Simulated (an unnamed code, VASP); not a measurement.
# TlCl in two plane-wave programs

Wanted: the spread between two codes on one cell, functional and k mesh.

Program: the unnamed code. Level of theory: plane waves, with VASP 6.6.1 beside it; single point at PBEsol. Results are calculated unless marked as measured.

The database entry behind the starting cell differs from later determinations by our own check (0.1 to 0.3 % short, probably kX units), so it need not match the best structure at ambient conditions.

### 1. The structure

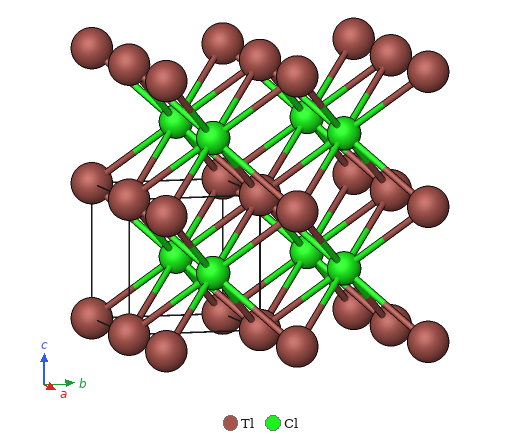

The cell as given, slightly off an axis (thallium brown, chlorine green). 2×2×2 cells are drawn. Some periodic images of atoms are drawn too.

### 2. The unnamed code: single point, PBEsol

The unnamed code runs on its default PAW (the set named soft_2) files.

A single point gives forces, pressure and levels at one fixed geometry, so differences don't come from the geometry; what else differs is listed under the comparison.

input.yaml reads:

```yaml
crystal:
  lattice:
    - [3.834, 0.0, 0.0]
    - [0.0, 3.834, 0.0]
    - [0.0, 0.0, 3.834]
  atoms:
    - { symbol: Tl, position: [0.0, 0.0, 0.0] }
    - { symbol: Cl, position: [0.5, 0.5, 0.5] }
hamiltonian:
  xc: pbesol
  pseudopotentials: { kind: paw }
kpoints:
  mp_grid: { grid: [6, 6, 6] }
scf:
  occupations: { method: gaussian, width: 0.05 }
  n_extra_bands: 4
output:
  forces: true
  stress: true
  eigenvalues: true
```

Run with:

```bash
dft run input.yaml --threads 2 --pin off --max-ram 4608MiB --backend cpu --events-out ev --progress --plain --runs-dir out
```

Numbers of over 12 decimals in the logs are rounded to 6 here.

The log of the run:

```text
scf.n_extra_bands = 4 over 10 filled bands (N_el = 20.0): the run solves 14 bands
Engine: dft, x86_64-unknown-linux-gnu
Pseudopotentials: kind: paw
Pseudopotential: Tl, paw, valence charge 13, recommended cutoff 420 eV (normal), Tl.paw
Pseudopotential: Cl, paw, valence charge 7, recommended cutoff 420 eV (normal), Cl.paw
Functional definition: PBEsol
  exchange = pbesol_x
  correlation = pbesol_c
Crystal: 2 atoms, lattice volume = 56.358 Å³
Basis set: ecut = 420 eV, 1141 PW (Γ), exchange–correlation on 54×54×54 points (8 copies of the dense FFT grid, shifted against one another)
Bands: 14, of which v1, the nominal top of the filled ones, is band 10 counted from 1 (9 counted from 0)
Symmetry: 48 space group operations
Space group: Pm-3m (ITA 221), of the structure as read, at distance tolerance 3.8e-5 Å
k-points: 20 of 216
Non-local potential: Tl, projectors of the file, l = 0: 2, l = 1: 2, l = 2: 2, l = 3: 1
Non-local potential: Cl, projectors of the file, l = 0: 2, l = 1: 2, l = 2: 2
PAW form: soft (Blöchl's): semilocal exchange-correlation on the pseudo side does not see the compensation charge
PAW frozen core: Tl, regenerated for the run's functional, and the local potential with it (the file was generated under x = pbe(κ = 0.804, μ = 0.219515), c = pbe(β = 0.066725))
PAW frozen core: Cl, regenerated for the run's functional, and the local potential with it (the file was generated under x = pbe(κ = 0.804, μ = 0.219515), c = pbe(β = 0.066725))
PAW one-centre angular grid: Tl, 590 points (default); XC on 64 Gauss nodes
PAW one-centre angular grid: Cl, 110 points (default); XC on 64 Gauss nodes
Initial density: superposition of atomic densities (neutral atoms: chi_scale 0, normalization atom), corrected by the library's trained network
Initial wavefunctions: pseudopotential atomic-orbital guess
Functional: x = pbesol(κ = 0.804, μ = 0.123457), c = pbesol(β = 0.046)
SCF iter   1: F=—  HF=-12358.322939 eV  |F-HF|=—  |Δ(HF+E_count)|=         —  Δρ=4.56e-3  dr2=2.06e-2  ethr=1.77e-3  ⟨swp⟩=6.3  Hψ=1568  notcnv=0
preconditioner: auto → none  [insulator: Δε(μ)=1.837 eV  Ē_g=13.278 eV  σ=0.050 eV  W_gap=1.00  n_scr=6 (ndim 8)  ℏωp=22.1 eV  f_vac=0.000  D(μ)=0.00/eV (n_scr^D=0)  ε∞_Penn≈3.8]
SCF iter   2: F=—  HF=-12358.314607 eV  |F-HF|=—  |Δ(HF+E_count)|=   8.33e-3  Δρ=1.37e-3  dr2=9.59e-4  ethr=1.03e-4  ⟨swp⟩=2.2  Hψ=626  notcnv=0
SCF iter   3: F=—  HF=-12358.314387 eV  |F-HF|=—  |Δ(HF+E_count)|=   2.20e-4  Δρ=5.64e-4  dr2=1.34e-4  ethr=4.79e-6  ⟨swp⟩=2.6  Hψ=480  notcnv=0
SCF iter   4: F=—  HF=-12358.314396 eV  |F-HF|=—  |Δ(HF+E_count)|=   8.92e-6  Δρ=1.76e-4  dr2=1.21e-5  ethr=6.69e-7  ⟨swp⟩=2.0  Hψ=402  notcnv=0
SCF iter   5: F=—  HF=-12358.314415 eV  |F-HF|=—  |Δ(HF+E_count)|=   1.91e-5  Δρ=1.76e-5  dr2=1.22e-7  ethr=6.05e-8  ⟨swp⟩=2.5  Hψ=447  notcnv=0
SCF iter   6: F=-12358.314415 eV  HF=-12358.314415 eV  |F-HF|=2.41e-9  |Δ(HF+E_count)|=   1.19e-7  Δρ=3.02e-6  dr2=8.49e-9  ethr=5.00e-10  ⟨swp⟩=4.5  Hψ=1009  notcnv=0
SCF 1 converged in 6 iterations: F = -12358.314415 eV  dr2 = 8.49e-9
  greatest PAW one-centre occupation: 0.967 electrons in one spin orbital (limit 2), on the Tl atom at site 0 (counted from 0), in its partial waves of l = 2
SCF converged after 6 iterations
Free energy (F): -12358.314415 eV
Harris-Foulkes:  -12358.314415 eV  (|F-HF|=2.41e-9)
Internal energy: -12358.314415 eV  (E = F + TS)
E sigma→0 (E₀):  -12358.314415 eV
Fermi energy:    6.062941 eV
--- Per-component energies (eV) ---
  E_band       = -40.914407
  E_kinetic    = 491.244678
  E_local      = -1191.934270  (includes V_loc(G=0)·N_el)
  E_nonlocal   = 348.855850
  E_hartree    = 420.576137
  E_xc         = -334.697920
  E_vxc        = -263.114375  (∫ρ·V_xc dr)
  E_paw        = -10656.861865  (= ΣΔE_a)
  E_vpaw       = -267.119871  (= ΣTr[D̂ρ^β])
  E_aug_tail   = 0.000128  (compensation charges beyond the density's cutoff)
  E_ewald      = -1435.613851
  E_core_change = 0.116697  (= ΣΔE_core)
  E_smearing   = -0.000000  (= −TS)
  E_closure    = -0.000000  (closes the sum)
  Σ components = -12358.314415   (vs F -12358.314415, Δ=0.00e0)
--- Forces (eV/Å), atoms counted from 1 ---
  atom   1  Tl    -0.00000000     0.00000000    -0.00000000
  atom   2  Cl     0.00000000     0.00000000     0.00000000
  max |Σ_I F_I| component: 1.74e-30 eV/Å
--- Stress (GPa, compression-positive) ---
       -1.339777      -0.000000       0.000000
       -0.000000      -1.339777       0.000000
        0.000000       0.000000      -1.339777
  P = ⅓ Tr σ = -1.3398 GPa (-13.398 kbar)
--- Band table (eV; the first three rows and the last of 20) ---
  k-point 0: bands = [... 6 lower, 0.4715, 3.5516, 3.5516, 3.5516, 12.7130, 12.7130, 12.8406, 12.8406]
  k-point 1: bands = [... 6 lower, 0.2312, 3.6563, 3.6563, 3.7731, 10.6279, 12.5152, 12.5152, 12.8789]
  k-point 2: bands = [... 6 lower, -0.2136, 3.8780, 3.8780, 4.4311, 8.3140, 11.8706, 11.8706, 13.3168]
  k-point 19: bands = [... 6 lower, 2.9090, 3.0517, 3.0517, 3.0517, 7.4986, 7.4986, 7.4986, 17.7442]
```

Wall time 0.67 s (2 threads of AMD EPYC 7B13 (Zen 3), shared host); peak memory 0.37 GiB.

Reading the cycles: dr2 is the Hartree energy of the density residual (eV), the measure of convergence; HF is the Harris–Foulkes estimate of the energy, which meets the free energy F at convergence.

The run ends at a pressure of -1.34 GPa.

### 3. VASP: single point, PBEsol

The same cell, functional, mesh and smearing now go to VASP, with its own data sets and cutoff.

Lines of VASP's logs that name or quote its potential files are left out.

INCAR reads:

```
SYSTEM = TlCl
PREC = Accurate
ENCUT = 400
EDIFF = 1E-05
NELM = 100
ISMEAR = 0
SIGMA = 0.05
LREAL = .FALSE.
ALGO = Normal
GGA = PS
NBANDS = 16
LORBIT = 11
LWAVE = .FALSE.
LCHARG = .FALSE.
KPAR = 4
```

POSCAR reads:

```
TlCl
1.0
    3.8340000000      0.0000000000      0.0000000000
    0.0000000000      3.8340000000      0.0000000000
    0.0000000000      0.0000000000      3.8340000000
Tl Cl
1 1
Direct
    0.0000000000      0.0000000000      0.0000000000
    0.5000000000      0.5000000000      0.5000000000
```

KPOINTS reads:

```
Automatic mesh
0
Gamma
6 6 6
0 0 0
```

The projector-augmented-wave data sets are Tl_d and Cl (PBE family, release 64).

Run with:

```bash
mpirun -np 4 vasp_std
```

The log of the run:

```text
[banner, memory and clock lines left out]
running    4 mpi-ranks, on    1 nodes
 distrk:  each k-point on    1 cores,    4 groups
 distr:  one band on    1 cores,    1 groups

 POSCAR found type information on POSCAR TlCl
 POSCAR found :  2 types and       2 ions
|                                                                             |
|               ----> ADVICE to this user running VASP <----                  |
|                                                                             |
|     You enforced a specific xc type in the INCAR file but a different       |
|     [... a line on the potential file left out ...]
|     I HOPE YOU KNOW WHAT YOU ARE DOING!                                     |
|                                                                             |

 LDA part: xc-table for (Slater+PW92), standard interpolation
 POSCAR, INCAR and KPOINTS ok, starting setup
 FFT: planning ... GRIDC
 FFT: planning ... GRID_SOFT
 FFT: planning ... GRID
 WAVECAR not read
 entering main loop
       N       E                     dE             d eps       ncg     rms          rms(c)
DAV:   1     0.830766783797E+02    0.83077E+02   -0.88078E+03   680   0.893E+02
DAV:   2    -0.388402064548E+01   -0.86961E+02   -0.84503E+02   832   0.210E+02
DAV:   3    -0.677680839003E+01   -0.28928E+01   -0.28884E+01   752   0.354E+01
DAV:   4    -0.679622301048E+01   -0.19415E-01   -0.19414E-01   840   0.340E+00
DAV:   5    -0.679649818944E+01   -0.27518E-03   -0.27518E-03   792   0.373E-01    0.317E+00
DAV:   6    -0.648398962805E+01    0.31251E+00   -0.58282E-01   712   0.427E+00    0.191E+00
DAV:   7    -0.646044255631E+01    0.23547E-01   -0.98585E-02   736   0.158E+00    0.116E+00
DAV:   8    -0.645780962919E+01    0.26329E-02   -0.17858E-02   728   0.936E-01    0.278E-01
DAV:   9    -0.645744910420E+01    0.36052E-03   -0.16227E-03   768   0.218E-01    0.109E-01
DAV:  10    -0.645756926514E+01   -0.12016E-03   -0.29292E-04   712   0.940E-02    0.555E-02
DAV:  11    -0.645756018676E+01    0.90784E-05   -0.28715E-05   744   0.292E-02
   1 F= -.64575602E+01 E0= -.64575602E+01  d E =-.232854E-17
```

From OUTCAR (step 3):

```text
ion  position               nearest neighbor table
   1  0.000  0.000  0.000-   2 3.32   2 3.32   2 3.32   2 3.32   2 3.32   2 3.32   2 3.32   2 3.32

  LATTYP: Found a simple cubic cell.
 ALAT       =     3.8340000000

 Subroutine GETGRP returns: Found 48 space group operations
 (whereof 48 operations were pure point group operations)

The static configuration has the point symmetry O_h .

 Found     20 irreducible k-points:

   k-points           NKPTS =     20   k-points in BZ     NKDIM =     20   number of bands    NBANDS=     16

   dimension x,y,z NGX =    28 NGY =   28 NGZ =   28
   dimension x,y,z NGXF=    56 NGYF=   56 NGZF=   56

   ENCUT  =  400.0 eV  29.40 Ry    5.42 a.u.   6.25  6.25  6.25*2*pi/ulx,y,z

   NELECT =      20.0000    total number of electrons

 k-points in reciprocal lattice and weights: Automatic mesh
   0.00000000  0.00000000  0.00000000       0.005
   0.16666667  0.00000000  0.00000000       0.028
   0.33333333  0.00000000  0.00000000       0.028
   0.50000000  0.00000000  0.00000000       0.014
   0.16666667  0.16666667  0.00000000       0.056
   0.33333333  0.16666667  0.00000000       0.111
   0.50000000  0.16666667  0.00000000       0.056
   0.33333333  0.33333333  0.00000000       0.056
   0.50000000  0.33333333  0.00000000       0.056
[...]
0.50000000  0.50000000  0.33333333       0.028
   0.50000000  0.50000000  0.50000000       0.005

 average (electrostatic) potential at core
       1 -85.1193       2 -91.5518

 E-fermi :   2.8873

 k-point     1 :       0.0000    0.0000    0.0000
  band No.  band energies     occupation
    ...
      6      -7.0509      2.00000
      7      -2.0279      2.00000
      8       1.0614      2.00000
      9       1.0614      2.00000
     10       1.0614      2.00000
     11      10.2729      0.00000
     12      10.2729      0.00000
     13      10.3479      0.00000
     14      10.3479      0.00000
     15      10.3479      0.00000
    ...

 k-point     2 :       0.1667    0.0000    0.0000
  band No.  band energies     occupation
    ...
      6      -7.0490      2.00000
      7      -2.2674      2.00000
      8       1.1661      2.00000
      9       1.1661      2.00000
     10       1.2816      2.00000
     11       8.1408      0.00000
     12      10.0297      0.00000
     13      10.0297      0.00000
     14      10.4414      0.00000
     15      11.9209      0.00000
    ...

 k-point     3 :       0.3333    0.0000    0.0000
  band No.  band energies     occupation
    ...
      6      -7.0451      2.00000
      7      -2.7113      2.00000
      8       1.3881      2.00000
      9       1.3881      2.00000
     10       1.9374      2.00000
     11       5.8227      0.00000
     12       9.3939      0.00000
     13       9.3939      0.00000
     14      10.8888      0.00000
     15      14.1668      0.00000
    ...

  Total       -0.4964966     -0.4964966     -0.4964966      0.0000000      0.0000000      0.0000000
  in kB      -14.1146635    -14.1146635    -14.1146635      0.0000000      0.0000000      0.0000000
  external PRESSURE =     -14.1146635 kB  Pullay stress =       0.0000000 kB

  energy-cutoff  :      400.00
  volume of cell :       56.36
      direct lattice vectors                 reciprocal lattice vectors
     3.834000000  0.000000000  0.000000000     0.260824204  0.000000000  0.000000000
     0.000000000  3.834000000  0.000000000     0.000000000  0.260824204  0.000000000
     0.000000000  0.000000000  3.834000000     0.000000000  0.000000000  0.260824204

 POSITION                                       TOTAL-FORCE (eV/Angst)
 -----------------------------------------------------------------------------------
      0.00000      0.00000      0.00000         0.000000      0.000000      0.000000
      1.91700      1.91700      1.91700         0.000000      0.000000      0.000000
 -----------------------------------------------------------------------------------
    total drift:                               -0.000000      0.000000      0.000000

  FREE ENERGIE OF THE ION-ELECTRON SYSTEM (eV)
  ---------------------------------------------------
  free  energy   TOTEN  =        -6.4575601868 eV

  energy  without entropy=       -6.4575601868  energy(sigma->0) =       -6.45756019

 total charge
# of ion       s       p       d       tot
------------------------------------------
    1        1.300   0.123   9.666  11.089
    2        1.593   3.459   0.000   5.052
--------------------------------------------------
tot          2.894   3.582   9.666  16.142

[... 3 further parts left out ...]
```

The run ends at a pressure of -1.41 GPa.

### 4. Differences

Known differences besides the PAW data sets themselves: the cutoff is 420 eV in the unnamed code and 400 eV in VASP; the unnamed code makes its cores anew for this functional, VASP keeps those of its PBE data sets; VASP leaves aspherical gradient terms in its spheres out (LASPH is not set), the unnamed code keeps them. Total energies have different zeros and are not compared.

Both answers:

```tsv
quantity	unnamed code	VASP	difference
pressure (GPa)	-1.34	-1.41	+0.07
gap on the k mesh (eV)	1.933	1.937	-0.005
```

The unnamed code's pressure holds a Pulay correction of 0.02 GPa; VASP's holds none.

### 5. What came out

* difference in gap on the k mesh (single point, PBEsol): -0.0048 eV

The difference in gap on the k mesh is -0.0048 eV (single point, PBEsol), within the 0.08 eV picked in this series as the mark of a large difference. Differences of this kind measure data sets and numerical settings, not the functional's error against experiment.

[Lines on the potential files, build, host, timing and source positions are cut from VASP's logs without a mark.]

[Logs are printed without paths, hosts, clocks, repeated set-up lines and the standing remarks that a program may print on its own settings, such as how far it seeks lower states.]

[Hosts, paths, dates, database ids (printed as entryN), source tags and the programs' standing remarks are cut or masked in the printed files.]
